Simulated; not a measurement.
C₂H₈AgP: molecular dynamics (part 1 of 2)

- system: C₂H₈AgP (Ag(PMe2H)H)
- method: RKS PBE-d4/def2-SVP

The geometry comes from this level: PBE0-D4/def2-SVP. Figures and captions count atoms from 1; the log counts them from 0 in places.

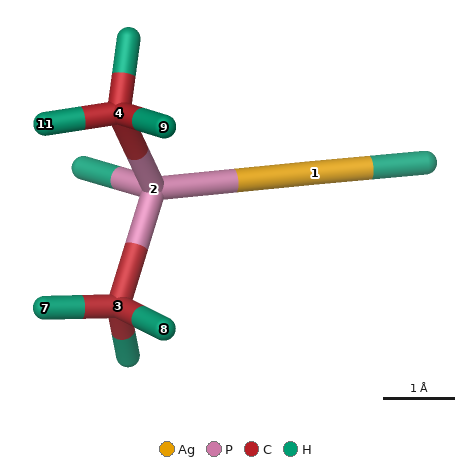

**Figure 1.** The structure as given in the input (stick view, seen at a tilt; atoms are numbered from 1 in the order of the input). Sticks mark near contacts.

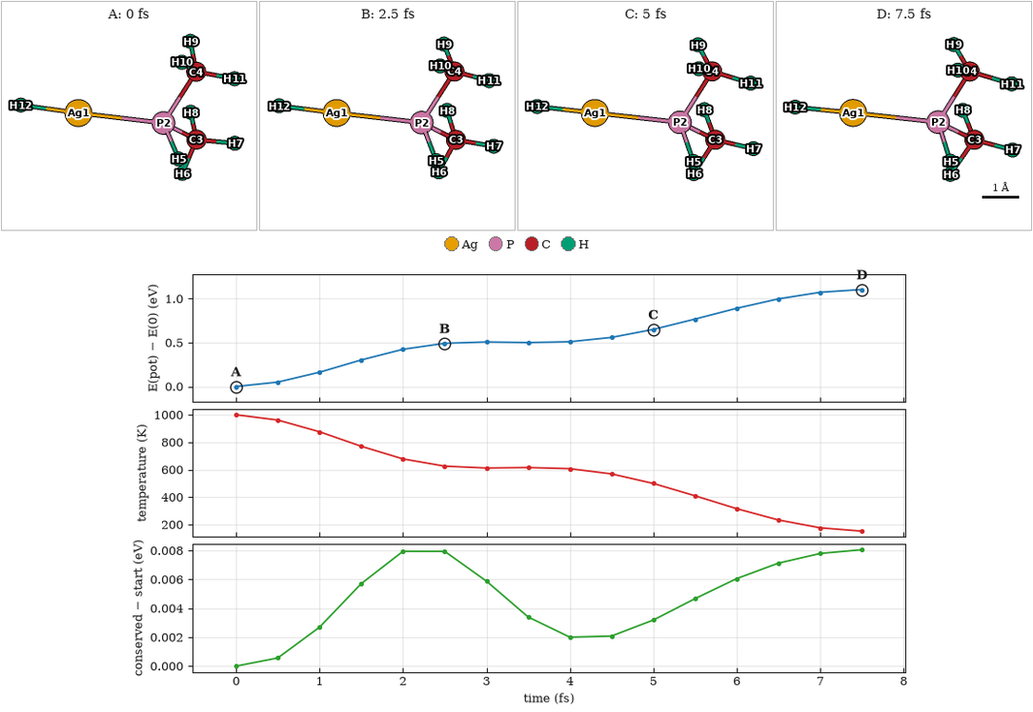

**Figure 2.** Frames of the molecular dynamics (ball-and-stick, seen at an oblique angle) above the curves, on which the letters mark them. The trajectory kept here has 16 frames over 7.5 fs. The temperature starts at 1000 K, ranges from 152 to 1000 K and averages 370 K over the second half. The potential energy ends 1.105 eV above its first value. The conserved quantity stays within 0.0081 eV. After an unweighted best fit of the last frame on the first, the root-mean-square displacement is 0.17 Å, and H9 has moved furthest (0.30 Å).

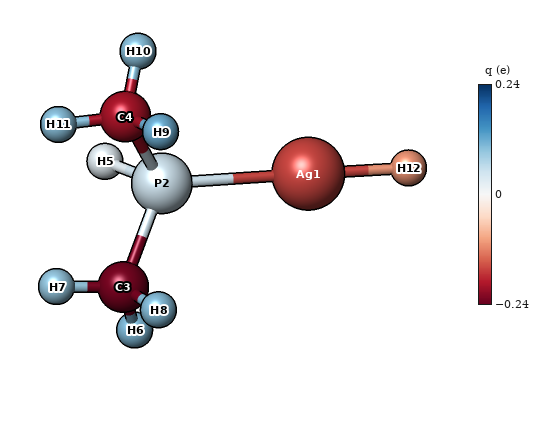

**Figure 3.** Mulliken charges, as the colour of each atom (ball-and-stick view, seen at a tilt; atoms are numbered from 1 in the order of the input). By element: Ag −0.16, P +0.05, C −0.23 to −0.20 and H −0.11 to +0.12 e.

The input and output of the run follow.

Input
```yaml
crystal:
  periodic: [false, false, false]
  atoms:
    - {symbol: Ag, position_ang: [-0.772925, 0.156183, -2.474590]}
    - {symbol: P, position_ang: [-0.505610, 0.107612, -0.068672]}
    - {symbol: C, position_ang: [0.045210, -1.485177, 0.654223]}
    - {symbol: C, position_ang: [0.651274, 1.340520, 0.641557]}
    - {symbol: H, position_ang: [-1.670023, 0.360734, 0.704947]}
    - {symbol: H, position_ang: [-0.680849, -2.269148, 0.395495]}
    - {symbol: H, position_ang: [0.149525, -1.429657, 1.747553]}
    - {symbol: H, position_ang: [1.012536, -1.760808, 0.209358]}
    - {symbol: H, position_ang: [1.645731, 1.191374, 0.196090]}
    - {symbol: H, position_ang: [0.310111, 2.351020, 0.374648]}
    - {symbol: H, position_ang: [0.725651, 1.256554, 1.735524]}
    - {symbol: H, position_ang: [-0.910650, 0.180783, -4.116124]}
basis:
  gaussian: {orbitals: def2-SVP}
hamiltonian: {xc: {name: PBE}, dispersion: d4}
md: {timestep: 0.5 fs, n_steps: 15, ensemble: nvt_nose_hoover, temperature: 1000, initial_velocities: maxwell_boltzmann, seed: 375}
scf: {omitted_lower_state_checks: [starts]}
```

Launch command:
```bash
dft run in.yaml --threads 4 --pin off --events-out ev --progress --plain --max-ram 3916MiB
```

What the program printed
```
Functional definition: PBE
  name "PBE"
  cite "Perdew, Burke & Ernzerhof, Phys. Rev. Lett. 77, 3865 (1996) doi:10.1103/PhysRevLett.77.3865"
  parent pbe
  parameter kappa = 0.804
  parameter beta = 0.06672455060314922
  exchange = pbe_x(kappa = kappa, mu = beta*pi^2/3)
  correlation = pbe_c(beta = beta)
these checks for a lower state are left out or cut short: starts
1269 factors; their error is unknown
mean field evaluation 1: about -15469.3717 eV, gradient 6.7e1 eV
mean field evaluation 2: about -15451.8024 eV, gradient 1.1e2 eV
mean field evaluation 4: about -15480.5091 eV, gradient 8.2e0 eV
mean field evaluation 8: about -15480.6626 eV, gradient 1.1e-1 eV
mean field evaluation 16: about -15480.6297 eV, gradient 2.4e-4 eV
mean field -15480.62965744 eV, -568.9026467633 hartree, gradient 6.3e-5 eV, S^2 0.000000; 0 other end points of the search recorded, 0 dependent functions left out
the calculation of the forces begins
reference -15480.62971046 eV, -568.9026487118 hartree; 27, 27 occupied and 90, 90 virtual orbitals, 1269 factors
md step     0: t =     0.00 fs  T =  1000.0 K  F+E_penalty+E_count = -15480.91628347 eV  E_kin = 1.292600 eV  conserved = -15479.62368348 eV  (26 SCF iters)
these checks for a lower state are left out or cut short: starts, cluster_reference, orbital_swaps, neighbouring_geometries, increment
1269 factors; their error is unknown
mean field -15480.57875445 eV, -568.9007761131 hartree, gradient 1.2e-5 eV, S^2 0.000000; 0 other end points of the search recorded, 0 dependent functions left out
[... from here on the field's lines of each further geometry are left out, up to the last ...]
md step     1: t =     0.50 fs  T =   961.4 K  F+E_penalty+E_count = -15480.86583226 eV  E_kin = 1.242714 eV  conserved = -15479.62311889 eV  (29 SCF iters, 3 dispersion substeps)
md step     2: t =     1.00 fs  T =   876.1 K  F+E_penalty+E_count = -15480.75346040 eV  E_kin = 1.132476 eV  conserved = -15479.62098764 eV  (29 SCF iters, 3 dispersion substeps)
md step     3: t =     1.50 fs  T =   770.2 K  F+E_penalty+E_count = -15480.61355680 eV  E_kin = 0.995596 eV  conserved = -15479.61797302 eV  (28 SCF iters, 3 dispersion substeps)
md step     4: t =     2.00 fs  T =   678.4 K  F+E_penalty+E_count = -15480.49254179 eV  E_kin = 0.876836 eV  conserved = -15479.61573682 eV  (30 SCF iters, 3 dispersion substeps)
md step     5: t =     2.50 fs  T =   625.5 K  F+E_penalty+E_count = -15480.42422211 eV  E_kin = 0.808544 eV  conserved = -15479.61573968 eV  (30 SCF iters, 3 dispersion substeps)
md step     6: t =     3.00 fs  T =   612.1 K  F+E_penalty+E_count = -15480.40888046 eV  E_kin = 0.791185 eV  conserved = -15479.61780045 eV  (29 SCF iters, 3 dispersion substeps)
md step     7: t =     3.50 fs  T =   615.5 K  F+E_penalty+E_count = -15480.41573747 eV  E_kin = 0.795618 eV  conserved = -15479.62028289 eV  (30 SCF iters, 3 dispersion substeps)
md step     8: t =     4.00 fs  T =   607.2 K  F+E_penalty+E_count = -15480.40629668 eV  E_kin = 0.784853 eV  conserved = -15479.62168113 eV  (30 SCF iters, 3 dispersion substeps)
md step     9: t =     4.50 fs  T =   569.1 K  F+E_penalty+E_count = -15480.35691180 eV  E_kin = 0.735633 eV  conserved = -15479.62160112 eV  (30 SCF iters, 3 dispersion substeps)
md step    10: t =     5.00 fs  T =   499.7 K  F+E_penalty+E_count = -15480.26595843 eV  E_kin = 0.645877 eV  conserved = -15479.62049701 eV  (30 SCF iters, 3 dispersion substeps)
md step    11: t =     5.50 fs  T =   409.7 K  F+E_penalty+E_count = -15480.14813948 eV  E_kin = 0.529633 eV  conserved = -15479.61901605 eV  (31 SCF iters, 3 dispersion substeps)
md step    12: t =     6.00 fs  T =   315.7 K  F+E_penalty+E_count = -15480.02504301 eV  E_kin = 0.408016 eV  conserved = -15479.61762471 eV  (30 SCF iters, 3 dispersion substeps)
md step    13: t =     6.50 fs  T =   233.6 K  F+E_penalty+E_count = -15479.91779315 eV  E_kin = 0.301914 eV  conserved = -15479.61655579 eV  (30 SCF iters, 3 dispersion substeps)
md step    14: t =     7.00 fs  T =   176.3 K  F+E_penalty+E_count = -15479.84304426 eV  E_kin = 0.227903 eV  conserved = -15479.61588695 eV  (30 SCF iters, 3 dispersion substeps)
the calculation of the forces begins
reference -15479.52094351 eV, -568.8619022777 hartree; 27, 27 occupied and 90, 90 virtual orbitals, 1269 factors
these checks for a lower state are left out or cut short: starts
1269 factors; their error is unknown
mean field -15479.52089174 eV, -568.8619003754 hartree, gradient 2.0e-5 eV, S^2 0.000000; 0 other end points of the search recorded, 0 dependent functions left out
the calculation of the forces begins
reference -15479.52094351 eV, -568.8619022777 hartree; 27, 27 occupied and 90, 90 virtual orbitals, 1269 factors
md step    15: t =     7.50 fs  T =   152.1 K  F+E_penalty+E_count = -15479.81140125 eV  E_kin = 0.196585 eV  conserved = -15479.61562626 eV  (12 SCF iters, 3 dispersion substeps)
Total energy: -15479.81145302 eV, -568.8725783054 hartree
Atom 0 at    -0.770803     0.156823    -2.476122 Å, force    -0.070128     0.012821     0.106807 eV/Å
Atom 1 at    -0.498631     0.132464    -0.072148 Å, force    -0.811841    -1.694476     0.469626 eV/Å
Atom 2 at     0.085136    -1.529872     0.731145 Å, force    -3.333841     0.821465    -1.823785 eV/Å
Atom 3 at     0.646507     1.331791     0.612080 Å, force    -0.085729    -1.032923     1.986639 eV/Å
Atom 4 at    -1.749881     0.328725     0.632308 Å, force     0.308885     0.098143    -0.011568 eV/Å
Atom 5 at    -0.862311    -2.071271     0.252090 Å, force     2.107128    -0.089542     0.985241 eV/Å
Atom 6 at     0.049265    -1.601608     1.851969 Å, force     0.413502     0.171586    -0.673510 eV/Å
Atom 7 at     1.003051    -1.657305     0.139539 Å, force     0.285380    -0.841613     0.429692 eV/Å
Atom 8 at     1.512038     1.106411    -0.101363 Å, force    -0.203976     0.928817     1.346288 eV/Å
Atom 9 at     0.101272     2.278263     0.467250 Å, force     0.714655     0.580369    -0.001429 eV/Å
Atom 10 at     0.695374     1.028050     1.803460 Å, force     0.629260     1.065491    -2.748498 eV/Å
Atom 11 at    -1.027298     0.273979    -4.092391 Å, force     0.046705    -0.020139    -0.065503 eV/Å
Dipole moment:     0.268329    -0.037533     1.355959 e Å
Checks for a lower state left out: starts
```

Trajectory as extended XYZ (Å, eV, eV/Å), 16 frames, from step=0 to step=15
```
12
Properties=species:S:1:pos:R:3:forces:R:3 step=0 time_fs=0.0 energy=-15480.91628 temperature=1000.0
Ag   -0.7729    0.1562   -2.4746    0.0042  -0.0010   0.0189
P    -0.5056    0.1076   -0.0687   -0.0354   0.0058  -0.4118
C     0.0452   -1.4852    0.6542   -0.0147   0.0224   0.0120
C     0.6513    1.3405    0.6416   -0.0223  -0.0138   0.0127
H    -1.6700    0.3607    0.7049   -0.2046   0.0447   0.1463
H    -0.6808   -2.2691    0.3955   -0.1712  -0.1898  -0.0647
H     0.1495   -1.4297    1.7476    0.0295   0.0062   0.2715
H     1.0125   -1.7608    0.2094    0.2294  -0.0666  -0.1085
H     1.6457    1.1914    0.1961    0.2360  -0.0343  -0.1083
H     0.3101    2.3510    0.3746   -0.0783   0.2423  -0.0663
H     0.7257    1.2566    1.7355    0.0251  -0.0152   0.2714
H    -0.9106    0.1808   -4.1161    0.0023  -0.0006   0.0267
12
Properties=species:S:1:pos:R:3:forces:R:3 step=1 time_fs=0.5 energy=-15480.86583 temperature=961.4
Ag   -0.7728    0.1562   -2.4747   -0.0003  -0.0008   0.0414
P    -0.5048    0.1096   -0.0690   -0.1775  -0.1083  -0.2513
C     0.0476   -1.4904    0.6603    0.3723   0.7413  -0.1141
C     0.6528    1.3393    0.6424   -0.5829   0.1784  -1.0612
H    -1.6812    0.3585    0.7025   -0.0670   0.0302   0.0675
H    -0.6850   -2.2341    0.3906   -0.5885  -0.8063  -0.2510
H     0.1380   -1.4419    1.7519    0.1021   0.0195   0.3548
H     1.0150   -1.7466    0.1977    0.1327  -0.1425   0.0093
H     1.6240    1.1802    0.1742    0.5705   0.0135  -0.1724
H     0.2878    2.3459    0.3805    0.0439   0.1757  -0.0496
H     0.7144    1.2431    1.7037    0.1899  -0.0988   1.4231
H    -0.9187    0.1871   -4.1134    0.0047  -0.0020   0.0033
12
Properties=species:S:1:pos:R:3:forces:R:3 step=2 time_fs=1.0 energy=-15480.75346 temperature=876.1
Ag   -0.7726    0.1563   -2.4748   -0.0046  -0.0009   0.0635
P    -0.5040    0.1115   -0.0694   -0.3243  -0.2150  -0.0960
C     0.0501   -1.4954    0.6665    0.7740   1.3812  -0.2093
C     0.6542    1.3381    0.6431   -1.0756   0.4234  -2.2093
H    -1.6924    0.3564    0.7002    0.0707   0.0163  -0.0099
H    -0.6906   -2.2010    0.3852   -0.9911  -1.3537  -0.4414
H     0.1267   -1.4540    1.7571    0.1674   0.0289   0.4055
H     1.0178   -1.7328    0.1860    0.0151  -0.2155   0.1361
H     1.6036    1.1691    0.1519    0.8442   0.0632  -0.2185
H     0.2656    2.3413    0.3862    0.1757   0.0920  -0.0266
H     0.7035    1.2295    1.6753    0.3417  -0.2168   2.6256
H    -0.9267    0.1934   -4.1107    0.0069  -0.0031  -0.0197
12
Properties=species:S:1:pos:R:3:forces:R:3 step=3 time_fs=1.5 energy=-15480.61356 temperature=770.2
Ag   -0.7725    0.1563   -2.4749   -0.0089  -0.0013   0.0844
P    -0.5032    0.1135   -0.0698   -0.4698  -0.3173   0.0484
C     0.0527   -1.5002    0.6725    1.0904   1.8673  -0.2963
C     0.6554    1.3370    0.6433   -1.4556   0.6796  -3.2230
H    -1.7036    0.3543    0.6979    0.2019   0.0040  -0.0819
H    -0.6986   -2.1711    0.3787   -1.2923  -1.7547  -0.5994
H     0.1158   -1.4661    1.7632    0.2247   0.0348   0.4175
H     1.0206   -1.7195    0.1746   -0.1088  -0.2872   0.2647
H     1.5852    1.1582    0.1291    1.0317   0.1195  -0.2293
H     0.2438    2.3368    0.3918    0.3105   0.0062  -0.0008
H     0.6935    1.2153    1.6532    0.4673  -0.3470   3.6574
H    -0.9347    0.1997   -4.1080    0.0089  -0.0040  -0.0417
```

The run behind this (12 atoms in its input) needed 53 s (wall time) on 4 threads of Intel Xeon at 2.5 GHz. The host was shared with other jobs. The program was a development build.
